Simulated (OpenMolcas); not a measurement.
# Rh²⁺ among point charges: CASSCF and CASPT2 levels and susceptibility

Aim: the splitting of the states of Rh²⁺ in the field of 3 point charges, its lowest levels with spin-orbit coupling and its magnetic susceptibility.

Method: state-averaged CASSCF and CASPT2, spin-orbit coupling by RASSI with atomic mean-field integrals. Code: OpenMolcas 26.06.

### 1 What is computed

| Item | Value |
| --- | --- |
| Species | Rh²⁺ (rhodium, Z = 45, 43 electrons) |
| Basis | ANO-RCC-VTZP [7s6p4d2f1g], 68 functions |
| Scalar Hamiltonian | DKH2, point nucleus |
| Inactive shells | 1s 2s 2p 3s 3p 3d 4s 4p |
| Active space | 7 electrons in 5 orbitals (4d) |
| Some configurations of this space | 4d7 |
| Orbitals | optimised for each spin and parity, averaged over all roots |

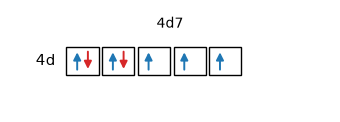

Outer shells as boxes.

The ion sits among 3 point charges of -2 e arranged as a planar triangle (D3h), 1.79 Å from the ion.

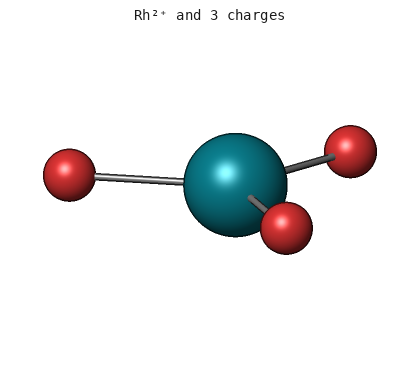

The ion and the point charges (red).

Each step is its own input file, run in one work folder so that later steps find the files of earlier ones. Labels, J, g values, rates, χT and fits are worked out afterwards by a script from the matrices that RASSI stores.

### 2 One- and two-electron integrals

Input file a.inp:

```
&GATEWAY
Coord
1

Rh 0.0 0.0 0.0
Basis=ANO-RCC-VTZP
Group=NoSym
NoMove
AngMom=0.0 0.0 0.0
AMFI
XField
3 Angstrom 0
1.790000 0.000000 0.000000 -2.000000
-0.895000 1.550185 0.000000 -2.000000
-0.895000 -1.550185 0.000000 -2.000000
&SEWARD
```

Launch:

```bash
$ OMP_NUM_THREADS=1 MOLCAS_MEM=1689 MOLCAS_PROJECT=a pymolcas a.inp > a.log
```

What it wrote:

```text
Basis set label: RH.ANO-RCC...7S6P4D2F1G.

      Electronic valence basis set:
      ------------------
      Associated Effective Charge  45.000000 au
      Associated Actual Charge     45.000000 au
      Nuclear Model: Point charge

      Shell  nPrim  nBasis  Cartesian Spherical Contaminant
         s      21       7        X
         p      18       6        X
         d      13       4                 X
         f       6       2                 X
         g       4       1                 X
                  Relativistic Douglas-Kroll-Hess integrals:
                    - DKH order of Hamiltonian: 2
                    - DKH order of Properties : 0
                  Atomic mean-field integrals
```

### 3 CASSCF: quartets, 10 roots

Input file a.inp:

```
&RASSCF
FileOrb=start.orb
Symmetry=1
Spin=4
nActEl=7 0 0
Inactive=18
Ras2=5
CIRoot=10 10 1
SDav=10
CIMx=300
Iter=120 100
PrWF=0.3
OrbListing=Nothing
MaxOrb=0
>>> COPY $Project.JobIph JOB001
```

start.orb holds the contracted functions of the basis, ordered by shell, or the orbitals of the step before.

What it wrote, cut to the lines that bear on the results:

```text
[...]
      Number of active orbitals                  5
[...]
      Spin quantum number                      1.5
[...]
      Active orbitals                            5
[...]
      Number of CSFs                            10
      Number of root(s) required                10
[...]
      Convergence after 16 iterations
[...]
      Natural orbitals and occupation numbers for root  1
      sym 1:   1.026949   1.973051   1.973051   1.026949   1.000000
      Natural orbitals and occupation numbers for root  2
      sym 1:   1.026949   1.026949   1.973051   1.973051   1.000000
      Natural orbitals and occupation numbers for root  3
      sym 1:   1.016639   1.000000   1.983361   1.983361   1.016639
::    RASSCF root number  1 Total energy:  -4783.35361194
::    RASSCF root number  2 Total energy:  -4783.35361194
::    RASSCF root number  3 Total energy:  -4783.33130076
[...]
::    RASSCF root number  7 Total energy:  -4783.26642412
::    RASSCF root number  8 Total energy:  -4783.23579120
::    RASSCF root number  9 Total energy:  -4783.23579118
::    RASSCF root number 10 Total energy:  -4783.13942903
```

### 4 CASSCF: doublets, 40 roots

Input file a.inp:

```
&RASSCF
FileOrb=start.orb
Symmetry=1
Spin=2
nActEl=7 0 0
Inactive=18
Ras2=5
CIRoot=40 40 1
SDav=40
CIMx=300
Iter=120 100
PrWF=0.3
OrbListing=Nothing
MaxOrb=0
>>> COPY $Project.JobIph JOB002
```

What it wrote, cut to the lines that bear on the results:

```text
[...]
      Number of active orbitals                  5
[...]
      Spin quantum number                      0.5
[...]
      Active orbitals                            5
[...]
      Number of CSFs                            40
      Number of root(s) required                40
[...]
      Convergence after 10 iterations
[...]
      Natural orbitals and occupation numbers for root  1
      sym 1:   0.192235   1.872356   1.877524   1.979672   1.078214
      Natural orbitals and occupation numbers for root  2
      sym 1:   1.872356   1.979631   1.877524   1.078296   0.192193
      Natural orbitals and occupation numbers for root  3
      sym 1:   0.976753   1.500083   1.999985   1.499854   1.023324
::    RASSCF root number  1 Total energy:  -4783.30492211
::    RASSCF root number  2 Total energy:  -4783.30492209
::    RASSCF root number  3 Total energy:  -4783.29659641
[...]
::    RASSCF root number 27 Total energy:  -4783.17320104
::    RASSCF root number 28 Total energy:  -4783.17320103
::    RASSCF root number 29 Total energy:  -4783.15792550
::    RASSCF root number 30 Total energy:  -4783.15617198
```

### 5 RASSI: spin-orbit coupling between the states

Input file a.inp:

```
&RASSI
NrOfJobIphs=2 10 40
1 2 3 4 5 6 7 8 9 10
1 2 3 4 5 6 7 8 9 10 11 12 13 14 15 16 17 18 19 20 21 22 23 24 25 26 27
28 29 30 31 32 33 34 35 36 37 38 39 40
IphNames
JOB001
JOB002
EJob
SpinOrbit
DIPRint=1.0
SOCoupling=1000.0
Subsets=2
Property=9
'ANGMOM' 1 'ANGMOM' 2 'ANGMOM' 3 'MLTPL  1' 1 'MLTPL  1' 2 'MLTPL  1' 3
'AMFI' 1 'AMFI' 2 'AMFI' 3
SOProperty=3
'ANGMOM' 1 'ANGMOM' 2 'ANGMOM' 3
```

What it wrote:

```text
SPIN-FREE ENERGIES:
  (Shifted by EMIN (a.u.) =      -4783.3536119383)

 SF State       Relative EMIN(au)   Rel lowest level(eV)    D:o, cm**(-1)      L_eff

     1             0.0000000000        0.0000000000              0.0000         2.3
     2             0.0000000023        0.0000000637              0.0005         2.3
     3             0.0223111795        0.6071181242           4896.7379         2.7
    11             0.0486898329        1.3249178496          10686.1831         3.3
    12             0.0486898463        1.3249182136          10686.1861         3.3
     4             0.0489082394        1.3308609933          10734.1178         2.8
     5             0.0489082529        1.3308613609          10734.1208         2.8
    13             0.0570155317        1.5514716544          12513.4628         4.8
    14             0.0570155324        1.5514716741          12513.4630         4.8
    15             0.0712705514        1.9393705023          15642.0780         3.9
    16             0.0717098148        1.9513234683          15738.4852         3.9
    17             0.0742263812        2.0198027283          16290.8076         2.0
    18             0.0742263870        2.0198028874          16290.8089         2.0
    19             0.0784576782        2.1349421864          17219.4700         4.2
    20             0.0784576825        2.1349423033          17219.4710         4.2
    21             0.0846548631        2.3035761785          18579.5949         1.9
     6             0.0866669922        2.3583289985          19021.2062         2.9
     7             0.0871878142        2.3725012871          19135.5134         2.9
    22             0.0951760875        2.5898732783          20888.7367         3.7
    23             0.0951760927        2.5898734212          20888.7379         3.7
    24             0.1015457401        2.7632003542          22286.7139         2.7
     8             0.1178207426        3.2060657347          25858.6640         1.8
     9             0.1178207602        3.2060662138          25858.6679         1.8
    25             0.1248821365        3.3982160513          27408.4609         4.5
    26             0.1248821377        3.3982160852          27408.4611         4.5
    27             0.1295362132        3.5248599309          28429.9126         3.1
    28             0.1295362219        3.5248601659          28429.9145         3.1
    29             0.1378132975        3.7500908677          30246.5227         3.1
    30             0.1471370453        4.0038029711          32292.8488         3.8
    31             0.1522717341        4.1435249719          33419.7827         4.1
    32             0.1530904209        4.1658025750          33599.4637         4.1
    33             0.1661515652        4.5212144151          36466.0535         3.8
    34             0.1661515969        4.5212152794          36466.0605         3.8
    35             0.1683797464        4.5818463147          36955.0828         1.7
    36             0.1683797780        4.5818471746          36955.0897         1.7
    37             0.1804109012        4.9092307146          39595.6160         4.2
    38             0.1804109094        4.9092309381          39595.6178         4.2
    39             0.1956864393        5.3248992831          42948.2091         3.7
    40             0.1974399550        5.3726148753          43333.0613         3.6
    10             0.2141829086        5.8282138531          47007.7149         1.3
Eigenvalues of complex Hamiltonian:
   -----------------------------------
  (Shifted by EMIN (a.u.) =      -4783.3536119383)

 SO State       Relative EMIN(au)   Rel lowest level(eV)    D:o, cm**(-1)     J-value

     1            -0.0039004321        0.0000000000              0.0000         2.5
     2            -0.0039004321        0.0000000000              0.0000         2.5
     3            -0.0036071210        0.0079814004             64.3743         3.1
     4            -0.0036071210        0.0079814004             64.3743         3.1
     5            -0.0017752650        0.0578287435            466.4203         3.2
     6            -0.0017752650        0.0578287435            466.4203         3.2
     7             0.0016891465        0.1521001831           1226.7707         2.6
     8             0.0016891465        0.1521001831           1226.7707         2.6
     9             0.0221879481        0.7099009891           5725.7376         2.7
    10             0.0221879481        0.7099009891           5725.7376         2.7
    11             0.0226544744        0.7225958170           5828.1283         2.6
    12             0.0226544744        0.7225958170           5828.1283         2.6
    13             0.0410410536        1.2229201253           9863.5160         2.6
    14             0.0410410536        1.2229201253           9863.5160         2.6
    15             0.0430099795        1.2764973277          10295.6453         2.8
    16             0.0430099795        1.2764973277          10295.6453         2.8
    17             0.0453383010        1.3398541834          10806.6528         2.8
    18             0.0453383010        1.3398541834          10806.6528         2.8
    19             0.0495221609        1.4537028131          11724.9039         2.8
    20             0.0495221609        1.4537028131          11724.9039         2.8
    21             0.0528933703        1.5454380928          12464.7988         3.1
    22             0.0528933703        1.5454380928          12464.7988         3.1
    23             0.0536439821        1.5658632810          12629.5391         2.4
    24             0.0536439821        1.5658632810          12629.5391         2.4
    25             0.0541858408        1.5806080082          12748.4633         1.8
    26             0.0541858408        1.5806080082          12748.4633         1.8
    27             0.0565328527        1.6444734551          13263.5729         2.0
    28             0.0565328527        1.6444734551          13263.5729         2.0
    29             0.0688606969        1.9799311854          15969.2220         2.0
    30             0.0688606969        1.9799311854          15969.2220         2.0
    31             0.0699470422        2.0094921460          16207.6472         2.9
    32             0.0699470422        2.0094921460          16207.6472         2.9
    33             0.0711413984        2.0419922330          16469.7781         2.6
    34             0.0711413984        2.0419922330          16469.7781         2.6
    35             0.0725478364        2.0802633606          16778.4555         1.6
    36             0.0725478364        2.0802633606          16778.4555         1.6
    37             0.0804999543        2.2966515127          18523.7437         1.8
    38             0.0804999543        2.2966515127          18523.7437         1.8
    39             0.0810467785        2.3115313588          18643.7577         2.1
    40             0.0810467785        2.3115313588          18643.7577         2.1
    41             0.0830573437        2.3662416236          19085.0258         2.4
Weights of the five most important spin-orbit-free states for each spin-orbit state.

 SO State  Total energy (au)           Spin-free states, spin, and weights
 -------------------------------------------------------------------------------------------------------
    1        -0.003900       1 1.5  0.4908    2 1.5  0.4908   11 0.5  0.0047   12 0.5  0.0047    4 1.5  0.0038
    2        -0.003900       1 1.5  0.4908    2 1.5  0.4908   11 0.5  0.0047   12 0.5  0.0047    4 1.5  0.0038
    3        -0.003607       1 1.5  0.4730    2 1.5  0.4730    3 1.5  0.0246   17 0.5  0.0062   18 0.5  0.0062
    4        -0.003607       1 1.5  0.4730    2 1.5  0.4730    3 1.5  0.0246   17 0.5  0.0062   18 0.5  0.0062
    5        -0.001775       2 1.5  0.4629    1 1.5  0.4629    3 1.5  0.0588   18 0.5  0.0034   17 0.5  0.0034
    6        -0.001775       2 1.5  0.4629    1 1.5  0.4629    3 1.5  0.0588   18 0.5  0.0034   17 0.5  0.0034
    7         0.001689       2 1.5  0.4873    1 1.5  0.4873    3 1.5  0.0185   21 0.5  0.0043   29 0.5  0.0010
    8         0.001689       2 1.5  0.4873    1 1.5  0.4873    3 1.5  0.0185   21 0.5  0.0043   29 0.5  0.0010
    9         0.022188       3 1.5  0.9630    1 1.5  0.0106    2 1.5  0.0106   17 0.5  0.0055   18 0.5  0.0055
   10         0.022188       3 1.5  0.9630    1 1.5  0.0106    2 1.5  0.0106   17 0.5  0.0055   18 0.5  0.0055
   11         0.022654       3 1.5  0.9043    2 1.5  0.0381    1 1.5  0.0381   24 0.5  0.0135   17 0.5  0.0014
   12         0.022654       3 1.5  0.9043    2 1.5  0.0381    1 1.5  0.0381   24 0.5  0.0135   17 0.5  0.0014
```

Time for these steps: 13 s (1 thread, shared host).

Spin-free states, with their symmetry labels:

```tsv
state	degeneracy	E (cm-1)	free-ion L (%)
4E	2	0	F (63)
4A2	1	4897	F (87)
2E	2	10686	F (32)
4E	2	10734	F (100)
2E	2	12513	H (100)
2A2	1	15642	G (49)
2A1	1	15738	G (49)
2E	2	16291	D (43)
2E	2	17219	G (68)
2A2	1	18580	P (76)
4A1	1	19021	F (100)
4A2	1	19136	F (100)
2E	2	20889	G (52)
2A1	1	22287	D (63)
4E	2	25859	P (63)
2E	2	27408	H (68)
2E	2	28430	G (50)
2A1	1	30247	G (56)
2A2	1	32293	H (60)
2A1	1	33420	G (50)
2A2	1	33599	G (49)
2E	2	36466	G (38)
2E	2	36955	D (54)
2E	2	39596	H (71)
```

With spin-orbit coupling:

| E (cm-1) | Degeneracy | Label | 2S+1 | g |
| --- | --- | --- | --- | --- |
| 0.0 | 2 | E1/2 | 4 | 0.00 0.00 7.96 |
| 64.4 | 2 | E3/2 | 4 | 0.00 0.00 4.01 |
| 466.4 | 2 | E1/2 | 4 | 0.32 3.06 3.06 |
| 1227 | 2 | E1/2 | 4 | 1.98 1.98 3.67 |
| 5726 | 2 | E3/2 | 4 | 0.00 0.00 5.93 |
| 5828 | 2 | E1/2 | 4 | 1.99 3.01 3.01 |
| 9864 | 2 | E1/2 | 4 | 0.03 0.03 9.78 |
| 10296 | 2 | E3/2 | 2 | 0.00 0.00 1.95 |
| 10807 | 2 | E1/2 | 4 | 0.02 0.02 5.82 |
| 11725 | 2 | E3/2 | 4 | 0.00 0.00 1.98 |
| 12465 | 2 | E1/2 | 2 | 0.07 0.07 5.74 |
| 12630 | 2 | E1/2 | 4 | 0.03 0.03 2.02 |
| 12748 | 2 | E1/2 | 2 | 0.00 0.00 11.77 |
| 13264 | 2 | E3/2 | 2 | 0.00 0.00 8.13 |
| 15969 | 2 | E3/2 | 2 | 0.00 0.00 3.88 |
| 16208 | 2 | E1/2 | 2 | 0.19 0.19 7.07 |
| 16470 | 2 | E1/2 | 2 | 0.33 0.33 4.00 |
| 16778 | 2 | E3/2 | 4 | 0.00 0.00 10.75 |
| 18524 | 2 | E1/2 | 2 | 0.20 0.20 1.04 |
| 18644 | 2 | E1/2 | 2 | 0.13 0.13 7.28 |
| 19085 | 2 | E1/2 | 2 | 0.95 0.96 0.96 |
| 19791 | 2 | E3/2 | 2 | 0.00 0.00 10.54 |
| 19925 | 2 | E1/2 | 4 | 0.43 0.43 7.13 |
| 20451 | 2 | E1/2 | 2 | 0.18 0.94 0.94 |

The table of states holds 24 of 33 computed; the rest, higher up, is left out. Labels of spin-orbit levels are those of the rotation subgroup (D3 for D3h). Principal g values are given for doublets only; a zero marks a field direction without first-order Zeeman splitting.

Powder χT (cm³ K/mol): 2.02 at 2 K, 2.09 at 5 K, 2.20 at 10 K, 2.40 at 20 K, 2.62 at 50 K, 2.66 at 100 K, 2.71 at 150 K, 2.75 at 200 K, 2.79 at 250 K, 2.82 at 300 K.

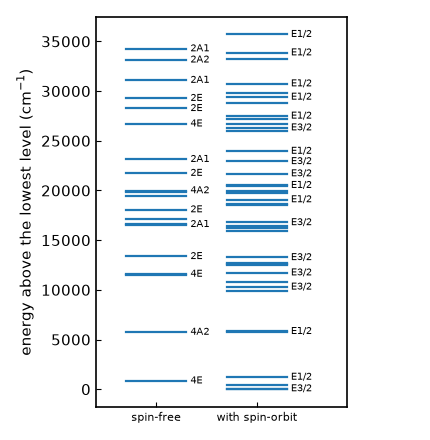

The states in the field without (left) and with (right) spin-orbit coupling.

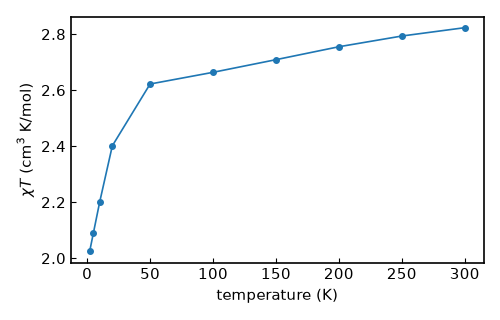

χT against temperature.

Orbitals of the lowest block (energies include the constant potential of the surroundings):

```tsv
shell	space	energy (hartree)	mean occupation	⟨r²⟩ (bohr²)
1s	inactive	-856.6002	2.000	0.00140
2s	inactive	-126.4906	2.000	0.0236
2p	inactive	-113.0989	6.000	0.0187
3s	inactive	-23.2013	2.000	0.172
3p	inactive	-18.6700	6.000	0.175
3d	inactive	-11.4067	10.000	0.163
4s	inactive	-2.8377	2.000	1.09
4p	inactive	-1.4487	6.000	1.33
4d	RAS2		7.000	3.06
```

### 6 CASPT2: IPEA 0.25, imaginary shift 0.1 (closed shells correlated: 4s 4p)

Input file a.inp:

```
>>> COPY JOB001 $Project.JobIph
&CASPT2
Multistate=10 1 2 3 4 5 6 7 8 9 10
NoMult
Frozen=14
IPEA=0.25
Imaginary=0.1
MaxIter=60
WThr=0.0 0.3 0.05
PrWF=0.5
NoMix
>>> COPY JOB002 $Project.JobIph
&CASPT2
Multistate=40 1 2 3 4 5 6 7 8 9 10 11 12 13 14 15 16 17 18 19 20 21 22
23 24 25 26 27 28 29 30 31 32 33 34 35 36 37 38 39 40
NoMult
Frozen=14
IPEA=0.25
Imaginary=0.1
MaxIter=60
WThr=0.0 0.3 0.05
PrWF=0.5
NoMix
```

What it wrote, cut to the lines that bear on the results:

```text
[...]
      Active orbitals                            5
[...]
      E2 (Variational):          -0.4979735037
      Total energy:           -4783.8515854421
[...]
::    CASPT2 Root  1     Total energy:  -4783.85158544
::    CASPT2 Root  2     Total energy:  -4783.85158594
[...]
::    CASPT2 Root 27     Total energy:  -4783.68171210
::    CASPT2 Root 28     Total energy:  -4783.68200825
::    CASPT2 Root 29     Total energy:  -4783.66370109
::    CASPT2 Root 30     Total energy:  -4783.66260253
```

Time for this run: 14 s (1 thread, shared host).

SS-CASPT2: lowest energy less the reference's lowest, -0.4980 hartree; reference weights 0.890 to 0.915.

States without spin-orbit coupling:

```tsv
state	degeneracy	E (cm-1)	free-ion L (%)
4E	2	0	F (63)
2E	2	7795	F (32)
4A2	1	8676	F (87)
2E	2	10880	H (100)
4E	2	11992	F (100)
2E	2	13189	D (43)
2A2	1	13483	G (49)
2A1	1	13510	G (49)
2E	2	18151	G (52)
2A2	1	18551	P (76)
2E	2	19201	G (68)
4A1	1	22322	F (100)
4A2	1	22398	F (100)
2A1	1	23026	D (63)
2E	2	25792	H (68)
2E	2	26436	G (50)
4E	2	26656	P (63)
2A1	1	27973	G (56)
2A2	1	29087	H (60)
2A1	1	34031	G (50)
2A2	1	34115	G (49)
2E	2	36384	D (54)
2E	2	36668	G (38)
2E	2	37250	H (71)
```

With spin-orbit coupling:

| E (cm-1) | Degeneracy | Label | 2S+1 | g |
| --- | --- | --- | --- | --- |
| 0 | 2 | E1/2 | 4 | 0.00 0.00 7.95 |
| 68 | 2 | E3/2 | 4 | 0.00 0.00 3.97 |
| 590 | 2 | E1/2 | 4 | 0.10 1.76 1.76 |
| 1300 | 2 | E1/2 | 4 | 1.10 1.10 3.89 |
| 7450 | 2 | E3/2 | 2 | 0.00 0.00 2.00 |
| 9310 | 2 | E3/2 | 4 | 0.00 0.00 5.80 |
| 9370 | 2 | E1/2 | 4 | 1.97 3.41 3.41 |
| 9620 | 2 | E1/2 | 2 | 0.07 0.07 5.74 |
| 10900 | 2 | E1/2 | 4 | 0.02 0.02 9.59 |
| 11140 | 2 | E1/2 | 2 | 0.00 0.00 11.77 |
| 11940 | 2 | E1/2 | 4 | 0.01 0.01 5.67 |
| 11970 | 2 | E3/2 | 2 | 0.00 0.00 7.85 |
| 12260 | 2 | E3/2 | 2 | 0.00 0.00 3.12 |
| 13540 | 2 | E1/2 | 4 | 0.15 0.15 1.65 |
| 13830 | 2 | E3/2 | 4 | 0.00 0.00 2.86 |
| 14470 | 2 | E1/2 | 2 | 0.02 0.02 4.21 |
| 15110 | 2 | E1/2 | 2 | 0.05 0.05 7.96 |
| 16220 | 2 | E1/2 | 2 | 0.36 0.42 0.42 |
| 17890 | 2 | E1/2 | 2 | 0.06 1.15 1.15 |
| 18940 | 2 | E1/2 | 2 | 1.94 2.41 2.41 |
| 19130 | 2 | E3/2 | 2 | 0.00 0.00 10.46 |
| 20180 | 2 | E1/2 | 2 | 0.04 0.04 6.15 |
| 20260 | 2 | E3/2 | 2 | 0.00 0.00 3.97 |
| 22340 | 2 | E3/2 | 4 | 0.00 0.00 11.02 |

Powder χT (cm³ K/mol): 2.01 at 2 K, 2.07 at 5 K, 2.17 at 10 K, 2.34 at 20 K, 2.53 at 50 K, 2.53 at 100 K, 2.54 at 150 K, 2.57 at 200 K, 2.60 at 250 K, 2.62 at 300 K.

### 7 The methods side by side

A. CASSCF
B. SS-CASPT2, IPEA 0.25, imaginary shift 0.1 (closed shells correlated: 4s 4p)

```tsv
method	ground state	first state of that spin (cm-1)	first gap with spin-orbit (cm-1)	χT at 300 K
A	4E	4A2 4897	64.4	2.82
B	4E	4A2 8676	67.9	2.62
```

### 8 Outcome

| quantity | value |
| --- | --- |
| method | SS-CASPT2, IPEA 0.25, imaginary shift 0.1 (closed shells correlated: 4s 4p) |
| spin-free ground state | 4E, 2-fold in its orbital part |
| first state of the same spin within the active space | 4A2 at 8680 cm⁻¹ |
| lowest level | 2-fold E1/2, g = 0.00, 0.00, 7.95 |
| next level | 67.9 cm⁻¹ |
| χT at 300 K | 2.62 cm³ K/mol |
| effective moment at 300 K | 4.58 μB |

Cost by method:

```tsv
method	time of its own steps	time with the reference
A. CASSCF	13 s	13 s
B. SS-CASPT2, IPEA 0.25, imaginary shift 0.1, +4s 4p	14 s	27 s
```

Times are of one thread on a shared host.

The spin-free ground state (4E) comes to 63 % from free-ion F terms and keeps the highest spin of the shell. χT at 300 K is 2.62, against 1.88 cm³ K/mol for the spin alone, so orbital moment adds to it. An active space of the d shell alone favours high spin; real ions in strong fields can be low spin. CASPT2 does not keep the components of a term degenerate, and the means are used. The field of point charges can differ much from that of real complexes. With metal d orbitals alone active, the gaps between spin states are rough; where two lie within a few thousand cm-1, their order is open. This is an electrostatic model: the charges have no orbitals.

Time and hardware: of two timed runs behind this, the shorter took 13 s of wall time and the longer 14 s, on one thread (processor not recorded).
